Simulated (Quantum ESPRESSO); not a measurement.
# Si: electron bands

Si in the cubic space group Fd3̄m, a = 5.427 Å. The plot shows bands taken from a PBE calculation by Quantum ESPRESSO (a plane-wave cutoff of 381 eV). Dots are the computed points. Zero is the top of the valence band.

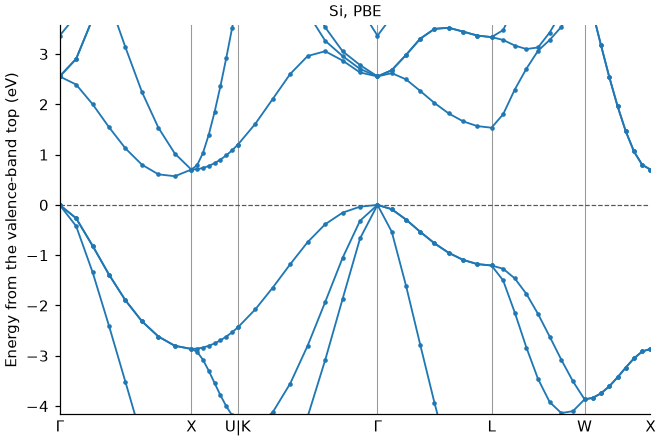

Along this path the valence-band top lies at Γ and the conduction-band bottom between X and Γ (about 13 % of the way from X). That makes an indirect gap of 0.57 eV. Vertical transitions start at 2.55 eV, at Γ. PBE as a rule gives too small a gap, so the measured one is probably larger.

| point | highest filled (eV) | lowest empty (eV) | difference (eV) |
| --- | --- | --- | --- |
| Γ | 0.00 | 2.55 | 2.55 |
| X | −2.86 | 0.70 | 3.57 |
| U | −2.44 | 1.20 | 3.63 |
| K | −2.44 | 1.20 | 3.63 |
| L | −1.20 | 1.54 | 2.74 |
| W | −3.87 | 4.27 | 8.14 |

Some of these levels lie outside the frame of the plot.

The crystal structure behind this run, an ordinary form of Si, was measured under non-ambient conditions.

Wall times in the study that this comes from, which may hold more runs than are used here (Quantum ESPRESSO's pw.x, PBE, Si, 2 atoms, cutoff 28 Ry), all on 4 MPI ranks of Arm Neoverse V1, shared host:

| run | k-mesh | wall time |
| --- | --- | --- |
| SCF | 6×6×6 | 1 s |
| bands at fixed density | – | 1.1 s |

Each time is that of one step. Some steps read the files of earlier runs, which need not all be listed here.

[This study's Quantum ESPRESSO runs used version 7.5.]
